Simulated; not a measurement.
# TiSi3N4: geometry relaxation (part 1 of 2)

The run: geometry relaxation of TiSi3N4 (Cmmm, 8 atoms in the cell). Method and program: DFT PBE, scalar-relativistic, plane waves, PAW, no spin polarisation.

The structure was made by a generator, so it may or may not be a known phase.

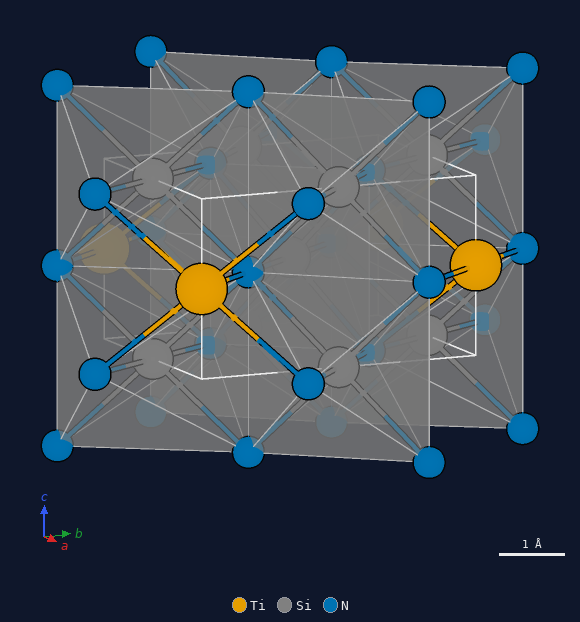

**Figure 1.** The starting structure (polyhedral view of the cell of the calculation, seen slightly off an axis; polyhedra are completed across the faces of the cell).

The input:
```yaml
crystal:
  lattice:
    - [3.0691952174, -4.1483664128, 0.0]
    - [3.0691952174, 4.1483664128, 0.0]
    - [0.0, 0.0, 2.830193186]
  atoms:
    - { symbol: Ti, position: [0.0, 0.0, 0.5] }
    - { symbol: Si, position: [0.0, 0.5, 0.0] }
    - { symbol: Si, position: [0.5, 0.5, 0.5] }
    - { symbol: Si, position: [0.5, 0.0, 0.0] }
    - { symbol: "N", position: [0.7131031959, 0.7131031959, 0.0] }
    - { symbol: "N", position: [0.7352870341, 0.2647129659, 0.5] }
    - { symbol: "N", position: [0.2647129659, 0.7352870341, 0.5] }
    - { symbol: "N", position: [0.2868968041, 0.2868968041, 0.0] }
basis:
  ecutwfc: 420
kpoints:
  mp_grid: { grid: [8, 8, 14] }
hamiltonian:
  xc: pbe
scf:
  occupations: { method: gaussian, width: 0.1 }
output:
  forces: true
  stress: true
  eigenvalues: true
  write_density: true
  write_potential: true
  elf: true
  volumetric_format: npy
relax:
  adjacent_minimum: "off"
  f_tol: 0.01
  max_steps: 80
  cell: { stress_tol: 0.05 }
```

Hardware: 1 thread of Intel Xeon Gold (Sapphire Rapids), 64 GiB of memory available, shared host.

Launched with:
```bash
dft run input.yaml --threads 1 --pin off --max-ram 2560MiB --backend cpu --events-out ev --progress --plain --runs-dir out
```

What the program printed:
```
Engine: dft, x86_64-unknown-linux-gnu
Pseudopotentials: kind: paw
Pseudopotential: Ti, paw, valence charge 12, recommended cutoff 420 eV (normal), Ti.paw
Pseudopotential: Si, paw, valence charge 4, recommended cutoff 420 eV (normal), Si.paw
Pseudopotential: N, paw, valence charge 5, recommended cutoff 420 eV (normal), N.paw
Functional definition: PBE
  parameter kappa = 0.804
  parameter beta = 0.06672455060314922
  exchange = pbe_x(kappa = kappa, mu = beta*pi^2/3)
  correlation = pbe_c(beta = beta)
Crystal: 8 atoms, lattice volume = 72.069 Å³
Basis set: ecut = 420 eV, 1423 PW (Γ), exchange–correlation on 72×72×40 points (8 copies of the dense FFT grid, shifted against one another)
Bands: 30, of which v1, the nominal top of the filled ones, is band 22 counted from 1 (21 counted from 0)
Symmetry: 8 space group operations
Space group: Cmmm (ITA 65), of the structure as read, at distance tolerance 4.2e-5 Å
k-points: 168 of 896
Non-local potential: Ti, projectors of the file, l = 0: 3, l = 1: 2, l = 2: 3, l = 3: 1
Non-local potential: Si, projectors of the file, l = 0: 2, l = 1: 2, l = 2: 2
Non-local potential: N, projectors of the file, l = 0: 2, l = 1: 2, l = 2: 1
PAW form: soft (Blöchl's): semilocal exchange-correlation on the pseudo side does not see the compensation charge
PAW one-centre angular grid: Ti, 590 points (default); XC on 64 Gauss nodes
PAW one-centre angular grid: Si, 110 points (default); XC on 64 Gauss nodes
PAW one-centre angular grid: N, 110 points (default); XC on 64 Gauss nodes
Initial density: superposition of atomic densities (neutral atoms: chi_scale 0, normalization atom), corrected by the library's trained network
Initial wavefunctions: pseudopotential atomic-orbital guess
Functional: x = pbe(κ = 0.804, μ = 0.2195149727645171), c = pbe(β = 0.06672455060314922)
SCF iter   1: F=—  HF=-5944.061005 eV  |F-HF|=—  |Δ(HF+E_count)|=         —  Δρ=2.29e-2  dr2=9.72e-1  ethr=1.77e-3  ⟨swp⟩=7.7  Hψ=26160  notcnv=0
preconditioner: auto → Kerker (q_TF=auto, 2.513 Å⁻¹)  [metal: Δε(μ)=0.003 eV  Ē_g=11.185 eV  σ=0.100 eV  W_gap=0.02  n_scr=14 (ndim 8)  ℏωp=26.2 eV  f_vac=0.000  D(μ)=3.65/eV (n_scr^D=34)]
SCF iter   2: F=—  HF=-5943.988464 eV  |F-HF|=—  |Δ(HF+E_count)|=   7.25e-2  Δρ=1.10e-2  dr2=2.65e-1  ethr=1.77e-3  ⟨swp⟩=2.0  Hψ=7068  notcnv=0  defer=43
SCF iter   3: F=—  HF=-5943.959741 eV  |F-HF|=—  |Δ(HF+E_count)|=   2.87e-2  Δρ=1.79e-3  dr2=2.80e-3  ethr=6.02e-4  ⟨swp⟩=1.9  Hψ=5184  notcnv=0  defer=181
SCF iter   4: F=—  HF=-5943.959326 eV  |F-HF|=—  |Δ(HF+E_count)|=   4.14e-4  Δρ=4.73e-4  dr2=1.94e-4  ethr=6.36e-6  ⟨swp⟩=2.6  Hψ=8199  notcnv=0  defer=246
SCF iter   5: F=—  HF=-5943.959294 eV  |F-HF|=—  |Δ(HF+E_count)|=   3.22e-5  Δρ=1.19e-4  dr2=1.11e-5  ethr=4.42e-7  ⟨swp⟩=2.7  Hψ=8092  notcnv=0  defer=246
SCF iter   6: F=—  HF=-5943.959207 eV  |F-HF|=—  |Δ(HF+E_count)|=   8.71e-5  Δρ=2.84e-5  dr2=5.25e-7  ethr=2.51e-8  ⟨swp⟩=2.7  Hψ=8443  notcnv=0  defer=335
SCF iter   7: F=-5943.959207 eV  HF=-5943.959207 eV  |F-HF|=1.29e-8  |Δ(HF+E_count)|=   6.28e-9  Δρ=7.07e-6  dr2=3.61e-8  ethr=2.27e-10  ⟨swp⟩=13.9  Hψ=34399  notcnv=0
SCF 1 converged in 7 iterations: F = -5943.959207 eV  dr2 = 3.61e-8
  greatest PAW one-centre occupation: 0.999 electrons in one spin orbital (limit 2), on the Ti atom at site 0 (counted from 0), in its partial waves of l = 0
relax step   1: F+E_penalty+E_count = -5943.95920715 eV  Δ(F+E_penalty+E_count) = +0.000e0 eV  max|allowed force component| = 1.240e-1 eV/Å  Δτ_max = 0.0000 Å  P = -0.166 GPa  Ω = 72.069 Å³  (7 SCF iters, dr2 threshold 1.00e-7 eV, accepted)
Crystal: 8 atoms, lattice volume = 71.998 Å³
Basis set: ecut = 420 eV, 1419 PW (Γ), exchange–correlation on 72×72×40 points (8 copies of the dense FFT grid, shifted against one another)
Initial density: handed on by an earlier stage of this run
Initial wavefunctions: those handed on with the density
iter 1 solved again at ethr=3.03e-6 eV; its pass at ethr=3.10e-3 eV (dr2=1.33e-3 eV) is discarded
SCF iter   1: F=—  HF=-5943.962090 eV  |F-HF|=—  |Δ(HF+E_count)|=         —  Δρ=1.06e-3  dr2=1.35e-3  ethr=3.03e-6  ⟨swp⟩=2.4  Hψ=22774  notcnv=0
preconditioner: auto → Kerker (q_TF=auto, 2.513 Å⁻¹)  [metal: Δε(μ)=0.003 eV  Ē_g=11.323 eV  σ=0.100 eV  W_gap=0.01  n_scr=14 (ndim 8)  ℏωp=26.3 eV  f_vac=0.000  D(μ)=3.51/eV (n_scr^D=30)]
SCF iter   2: F=—  HF=-5943.961971 eV  |F-HF|=—  |Δ(HF+E_count)|=   1.19e-4  Δρ=5.40e-4  dr2=3.97e-4  ethr=3.03e-6  ⟨swp⟩=1.0  Hψ=5040  notcnv=0
SCF iter   3: F=—  HF=-5943.961833 eV  |F-HF|=—  |Δ(HF+E_count)|=   1.38e-4  Δρ=8.85e-5  dr2=1.02e-5  ethr=9.03e-7  ⟨swp⟩=1.4  Hψ=5122  notcnv=0
iter 4 did not close the SCF: its close was put off for the readings that it lacked (scf_convergence_deferred on its scf_iter line)
SCF iter   4: F=-5943.961832 eV  HF=-5943.961832 eV  |F-HF|=8.98e-8  |Δ(HF+E_count)|=   1.47e-6  Δρ=2.47e-5  dr2=3.19e-7  ethr=2.31e-8  ⟨swp⟩=2.1  Hψ=6418  notcnv=0
iter 5 did not close the SCF: its close was put off for the readings that it lacked (scf_convergence_deferred on its scf_iter line)
SCF iter   5: F=-5943.961832 eV  HF=-5943.961832 eV  |F-HF|=7.59e-9  |Δ(HF+E_count)|=   1.20e-8  Δρ=3.69e-6  dr2=1.36e-8  ethr=7.25e-10  ⟨swp⟩=2.4  Hψ=7650  notcnv=0
SCF iter   6: F=-5943.961832 eV  HF=-5943.961832 eV  |F-HF|=7.11e-10  |Δ(HF+E_count)|=   1.36e-9  Δρ=1.19e-6  dr2=1.17e-9  ethr=3.09e-11  ⟨swp⟩=5.4  Hψ=27380  notcnv=0
the search or the solves at the SCF's close seem to have found levels that the self-consistency loop had missed (the run counts 1). By its estimate they hold under 1e-12 electrons; where the run keeps them, the occupations were computed again with them
SCF 2 converged in 6 iterations: F = -5943.961832 eV  dr2 = 1.17e-9
relax step   2: F+E_penalty+E_count = -5943.96183170 eV  Δ(F+E_penalty+E_count) = -2.625e-3 eV  max|allowed force component| = 6.040e-2 eV/Å  Δτ_max = 0.0041 Å  P = +0.004 GPa  Ω = 71.998 Å³  energy of the carried Pulay correction = +2.177e-4 eV  (6 SCF iters, dr2 threshold 8.00e-7 eV, accepted)
Crystal: 8 atoms, lattice volume = 71.996 Å³
Basis set: ecut = 420 eV, 1395 PW (Γ), exchange–correlation on 72×72×40 points (8 copies of the dense FFT grid, shifted against one another)
iter 1 solved again at ethr=4.01e-6 eV; its pass at ethr=3.10e-3 eV (dr2=1.76e-3 eV) is discarded
SCF iter   1: F=—  HF=-5943.964725 eV  |F-HF|=—  |Δ(HF+E_count)|=         —  Δρ=1.49e-3  dr2=1.97e-3  ethr=4.01e-6  ⟨swp⟩=2.0  Hψ=24945  notcnv=0
preconditioner: auto → Kerker (q_TF=auto, 2.513 Å⁻¹)  [metal: Δε(μ)=0.016 eV  Ē_g=11.333 eV  σ=0.100 eV  W_gap=0.09  n_scr=14 (ndim 8)  ℏωp=26.3 eV  f_vac=0.000  D(μ)=3.41/eV (n_scr^D=30)]
SCF iter   2: F=—  HF=-5943.964430 eV  |F-HF|=—  |Δ(HF+E_count)|=   2.95e-4  Δρ=8.10e-4  dr2=6.28e-4  ethr=4.01e-6  ⟨swp⟩=1.0  Hψ=5040  notcnv=0
SCF iter   3: F=—  HF=-5943.964202 eV  |F-HF|=—  |Δ(HF+E_count)|=   2.28e-4  Δρ=1.40e-4  dr2=2.25e-5  ethr=1.43e-6  ⟨swp⟩=2.0  Hψ=6943  notcnv=0
SCF iter   4: F=—  HF=-5943.964197 eV  |F-HF|=—  |Δ(HF+E_count)|=   4.71e-6  Δρ=4.31e-5  dr2=1.06e-6  ethr=5.12e-8  ⟨swp⟩=2.6  Hψ=7000  notcnv=0
iter 5 did not close the SCF: its close was put off for the readings that it lacked (scf_convergence_deferred on its scf_iter line)
SCF iter   5: F=-5943.964197 eV  HF=-5943.964197 eV  |F-HF|=3.83e-8  |Δ(HF+E_count)|=   1.38e-7  Δρ=6.86e-6  dr2=5.68e-8  ethr=2.41e-9  ⟨swp⟩=2.5  Hψ=8261  notcnv=0
SCF iter   6: F=-5943.964197 eV  HF=-5943.964197 eV  |F-HF|=3.04e-9  |Δ(HF+E_count)|=   1.04e-8  Δρ=2.11e-6  dr2=4.40e-9  ethr=1.29e-10  ⟨swp⟩=5.8  Hψ=28151  notcnv=0
SCF 3 converged in 6 iterations: F = -5943.964197 eV  dr2 = 4.40e-9
relax step   3: F+E_penalty+E_count = -5943.96419681 eV  Δ(F+E_penalty+E_count) = -2.365e-3 eV  max|allowed force component| = 3.977e-2 eV/Å  Δτ_max = 0.0057 Å  P = -0.045 GPa  Ω = 71.996 Å³  energy of the carried Pulay correction = +2.242e-4 eV  (6 SCF iters, dr2 threshold 8.00e-7 eV, accepted)
Crystal: 8 atoms, lattice volume = 71.962 Å³
Basis set: ecut = 420 eV, 1403 PW (Γ), exchange–correlation on 72×72×40 points (8 copies of the dense FFT grid, shifted against one another)
iter 1 solved again at ethr=4.09e-7 eV; its pass at ethr=3.10e-3 eV (dr2=1.80e-4 eV) is discarded
SCF iter   1: F=—  HF=-5943.964576 eV  |F-HF|=—  |Δ(HF+E_count)|=         —  Δρ=4.49e-4  dr2=1.93e-4  ethr=4.09e-7  ⟨swp⟩=2.2  Hψ=22454  notcnv=0
preconditioner: auto → Kerker (q_TF=auto, 2.514 Å⁻¹)  [metal: Δε(μ)=0.014 eV  Ē_g=11.342 eV  σ=0.100 eV  W_gap=0.08  n_scr=14 (ndim 8)  ℏωp=26.3 eV  f_vac=0.000  D(μ)=3.39/eV (n_scr^D=30)]
SCF iter   2: F=—  HF=-5943.964557 eV  |F-HF|=—  |Δ(HF+E_count)|=   1.86e-5  Δρ=2.42e-4  dr2=5.71e-5  ethr=4.09e-7  ⟨swp⟩=1.0  Hψ=5040  notcnv=0
SCF iter   3: F=—  HF=-5943.964460 eV  |F-HF|=—  |Δ(HF+E_count)|=   9.68e-5  Δρ=3.76e-5  dr2=1.47e-6  ethr=1.30e-7  ⟨swp⟩=2.3  Hψ=7858  notcnv=0
iter 4 did not close the SCF: its close was put off for the readings that it lacked (scf_convergence_deferred on its scf_iter line)
SCF iter   4: F=-5943.964460 eV  HF=-5943.964460 eV  |F-HF|=3.29e-8  |Δ(HF+E_count)|=   3.69e-7  Δρ=9.86e-6  dr2=6.76e-8  ethr=3.35e-9  ⟨swp⟩=2.7  Hψ=7862  notcnv=0
iter 5 did not close the SCF: its close was put off for the readings that it lacked (scf_convergence_deferred on its scf_iter line)
SCF iter   5: F=-5943.964460 eV  HF=-5943.964460 eV  |F-HF|=2.03e-9  |Δ(HF+E_count)|=   1.13e-8  Δρ=1.75e-6  dr2=3.31e-9  ethr=1.54e-10  ⟨swp⟩=2.9  Hψ=8152  notcnv=0
SCF iter   6: F=-5943.964460 eV  HF=-5943.964460 eV  |F-HF|=7.82e-11  |Δ(HF+E_count)|=  5.44e-10  Δρ=4.22e-7  dr2=1.33e-10  ethr=7.53e-12  ⟨swp⟩=4.6  Hψ=25159  notcnv=0
SCF 4 converged in 6 iterations: F = -5943.964460 eV  dr2 = 1.33e-10
relax step   4: F+E_penalty+E_count = -5943.96445986 eV  Δ(F+E_penalty+E_count) = -2.630e-4 eV  max|allowed force component| = 3.109e-3 eV/Å  Δτ_max = 0.0022 Å  P = +0.071 GPa  Ω = 71.962 Å³  energy of the carried Pulay correction = +3.296e-4 eV  (6 SCF iters, dr2 threshold 9.89e-8 eV, accepted)
Crystal: 8 atoms, lattice volume = 72.002 Å³
iter 1 solved again at ethr=1.79e-7 eV; its pass at ethr=3.10e-3 eV (dr2=7.88e-5 eV) is discarded
SCF iter   1: F=—  HF=-5943.964433 eV  |F-HF|=—  |Δ(HF+E_count)|=         —  Δρ=2.28e-4  dr2=7.71e-5  ethr=1.79e-7  ⟨swp⟩=1.0  Hψ=20145  notcnv=0
preconditioner: auto → Kerker (q_TF=auto, 2.513 Å⁻¹)  [metal: Δε(μ)=0.005 eV  Ē_g=11.338 eV  σ=0.100 eV  W_gap=0.03  n_scr=14 (ndim 8)  ℏωp=26.3 eV  f_vac=0.000  D(μ)=3.39/eV (n_scr^D=30)]
SCF iter   2: F=—  HF=-5943.964352 eV  |F-HF|=—  |Δ(HF+E_count)|=   8.10e-5  Δρ=1.09e-4  dr2=2.13e-5  ethr=1.75e-7  ⟨swp⟩=1.0  Hψ=5040  notcnv=0
SCF iter   3: F=—  HF=-5943.964344 eV  |F-HF|=—  |Δ(HF+E_count)|=   7.53e-6  Δρ=1.70e-5  dr2=4.52e-7  ethr=4.84e-8  ⟨swp⟩=1.4  Hψ=5139  notcnv=0
iter 4 did not close the SCF: its close was put off for the readings that it lacked (scf_convergence_deferred on its scf_iter line)
SCF iter   4: F=-5943.964344 eV  HF=-5943.964344 eV  |F-HF|=5.13e-9  |Δ(HF+E_count)|=   2.91e-8  Δρ=4.71e-6  dr2=1.29e-8  ethr=1.03e-9  ⟨swp⟩=2.5  Hψ=6852  notcnv=0
iter 5 did not close the SCF: its close was put off for the readings that it lacked (scf_convergence_deferred on its scf_iter line)
SCF iter   5: F=-5943.964344 eV  HF=-5943.964344 eV  |F-HF|=6.44e-10  |Δ(HF+E_count)|=   1.16e-9  Δρ=8.88e-7  dr2=1.01e-9  ethr=2.94e-11  ⟨swp⟩=2.7  Hψ=8186  notcnv=0
SCF iter   6: F=-5943.964344 eV  HF=-5943.964344 eV  |F-HF|=1.46e-11  |Δ(HF+E_count)|=  1.16e-10  Δρ=2.39e-7  dr2=2.83e-11  ethr=2.30e-12  ⟨swp⟩=4.1  Hψ=23867  notcnv=0
SCF 5 converged in 6 iterations: F = -5943.964344 eV  dr2 = 2.83e-11
relax step   5: F+E_penalty+E_count = -5943.96434434 eV  Δ(F+E_penalty+E_count) = +1.155e-4 eV  max|allowed force component| = 1.323e-3 eV/Å  Δτ_max = 0.0004 Å  P = -0.039 GPa  Ω = 72.002 Å³  energy of the carried Pulay correction = +2.066e-4 eV  (6 SCF iters, accepted)
Initial wavefunctions: pseudopotential atomic-orbital guess (no wavefunctions were taken with the density)
iter 1 solved again at ethr=1.71e-7 eV; its pass at ethr=3.10e-3 eV (dr2=7.54e-5 eV) is discarded
SCF iter   1: F=—  HF=-5943.964340 eV  |F-HF|=—  |Δ(HF+E_count)|=         —  Δρ=5.83e-5  dr2=1.81e-7  ethr=1.71e-7  ⟨swp⟩=3.0  Hψ=36952  notcnv=0
preconditioner: auto → Kerker (q_TF=auto, 2.513 Å⁻¹)  [metal: Δε(μ)=0.010 eV  Ē_g=11.336 eV  σ=0.100 eV  W_gap=0.06  n_scr=14 (ndim 8)  ℏωp=26.3 eV  f_vac=0.000  D(μ)=3.39/eV (n_scr^D=30)]
SCF iter   2: F=—  HF=-5943.964263 eV  |F-HF|=—  |Δ(HF+E_count)|=   7.68e-5  Δρ=3.04e-5  dr2=5.05e-8  ethr=4.12e-10  ⟨swp⟩=2.0  Hψ=8766  notcnv=0
SCF iter   3: F=—  HF=-5943.964264 eV  |F-HF|=—  |Δ(HF+E_count)|=   7.40e-7  Δρ=2.79e-6  dr2=1.70e-9  ethr=1.15e-10  ⟨swp⟩=2.0  Hψ=7867  notcnv=0
SCF iter   4: F=—  HF=-5943.964264 eV  |F-HF|=—  |Δ(HF+E_count)|=   2.89e-9  Δρ=7.60e-7  dr2=2.58e-10  ethr=3.86e-12  ⟨swp⟩=2.5  Hψ=8502  notcnv=0
iter 5 did not close the SCF: its close was put off for the readings that it lacked (scf_convergence_deferred on its scf_iter line)
SCF iter   5: F=-5943.964264 eV  HF=-5943.964264 eV  |F-HF|=3.64e-12  |Δ(HF+E_count)|=  1.40e-10  Δρ=1.72e-7  dr2=1.62e-11  ethr=1.00e-12  ⟨swp⟩=1.0  Hψ=5040  notcnv=0
SCF iter   6: F=-5943.964264 eV  HF=-5943.964264 eV  |F-HF|=1.82e-12  |Δ(HF+E_count)|=  6.37e-12  Δρ=2.37e-8  dr2=3.54e-13  ethr=1.00e-12  ⟨swp⟩=4.7  Hψ=20344  notcnv=0
SCF 6 converged in 6 iterations: F = -5943.964264 eV  dr2 = 3.54e-13
relax step   6: F+E_penalty+E_count = -5943.96426377 eV  Δ(F+E_penalty+E_count) = +8.056e-5 eV  max|allowed force component| = 1.573e-3 eV/Å  Δτ_max = 0.0000 Å  P = -0.044 GPa  Ω = 72.002 Å³  stress off target by 7.26e-2 GPa  SCF on the basis re-selected at this cell (its energy is not comparable with the rows above)  (6 SCF iters)
basis re-selected at this cell: Δ(F+E_penalty+E_count) = +8.056e-5 eV, ΔP = -0.005 GPa vs the last step (what re-selecting the basis moved, of the pressure what is left beyond the Pulay correction that the steps carried, after the strain that the cell walked since its last selection, with what the two solves' SCF thresholds leave and, on support functions, any second-order correction that the steps lacked; it is no measure of the basis error at this ecutwfc). This SCF's stress stands 7.26e-2 GPa from its target on what of the cell is left free (relax.cell.stress_tol is 5.00e-2 GPa) and its largest allowed force component is 1.57e-3 eV/Å (relax.f_tol is 1.00e-2 eV/Å): not within both, so this SCF does not close the relaxation
Crystal: 8 atoms, lattice volume = 71.986 Å³
iter 1 solved again at ethr=4.45e-8 eV; its pass at ethr=3.10e-3 eV (dr2=1.96e-5 eV) is discarded
SCF iter   1: F=—  HF=-5943.964398 eV  |F-HF|=—  |Δ(HF+E_count)|=         —  Δρ=1.12e-4  dr2=1.96e-5  ethr=4.45e-8  ⟨swp⟩=2.3  Hψ=23161  notcnv=0
preconditioner: auto → Kerker (q_TF=auto, 2.513 Å⁻¹)  [metal: Δε(μ)=0.013 eV  Ē_g=11.339 eV  σ=0.100 eV  W_gap=0.07  n_scr=14 (ndim 8)  ℏωp=26.3 eV  f_vac=0.000  D(μ)=3.39/eV (n_scr^D=30)]
SCF iter   2: F=—  HF=-5943.964322 eV  |F-HF|=—  |Δ(HF+E_count)|=   7.61e-5  Δρ=5.76e-5  dr2=6.17e-6  ethr=4.45e-8  ⟨swp⟩=1.0  Hψ=5040  notcnv=0
SCF iter   3: F=—  HF=-5943.964318 eV  |F-HF|=—  |Δ(HF+E_count)|=   3.88e-6  Δρ=9.08e-6  dr2=1.06e-7  ethr=1.40e-8  ⟨swp⟩=1.4  Hψ=5123  notcnv=0
iter 4 did not close the SCF: its close was put off for the readings that it lacked (scf_convergence_deferred on its scf_iter line)
SCF iter   4: F=-5943.964318 eV  HF=-5943.964318 eV  |F-HF|=2.12e-9  |Δ(HF+E_count)|=   2.10e-8  Δρ=2.75e-6  dr2=5.39e-9  ethr=2.40e-10  ⟨swp⟩=2.3  Hψ=6721  notcnv=0
iter 5 did not close the SCF: its close was put off for the readings that it lacked (scf_convergence_deferred on its scf_iter line)
SCF iter   5: F=-5943.964318 eV  HF=-5943.964318 eV  |F-HF|=6.00e-11  |Δ(HF+E_count)|=  9.35e-10  Δρ=4.88e-7  dr2=1.77e-10  ethr=1.23e-11  ⟨swp⟩=2.3  Hψ=7528  notcnv=0
SCF iter   6: F=-5943.964318 eV  HF=-5943.964318 eV  |F-HF|=9.09e-12  |Δ(HF+E_count)|=  2.00e-11  Δρ=1.16e-7  dr2=1.39e-11  ethr=1.00e-12  ⟨swp⟩=4.4  Hψ=21781  notcnv=0
SCF 7 converged in 6 iterations: F = -5943.964318 eV  dr2 = 1.39e-11
relax step   7: F+E_penalty+E_count = -5943.96431818 eV  Δ(F+E_penalty+E_count) = -5.441e-5 eV  max|allowed force component| = 2.595e-3 eV/Å  Δτ_max = 0.0002 Å  P = +0.001 GPa  Ω = 71.986 Å³  energy of the carried Pulay correction = +5.060e-5 eV  (6 SCF iters, accepted)
iter 1 solved again at ethr=1.70e-7 eV; its pass at ethr=3.10e-3 eV (dr2=7.48e-5 eV) is discarded
```

Cost: the PBE cell relaxation behind this (8 atoms in its input) took 95 s of wall time on one thread of Intel Xeon Gold 6455B (Sapphire Rapids). The machine was shared with other jobs. The program was a development build.
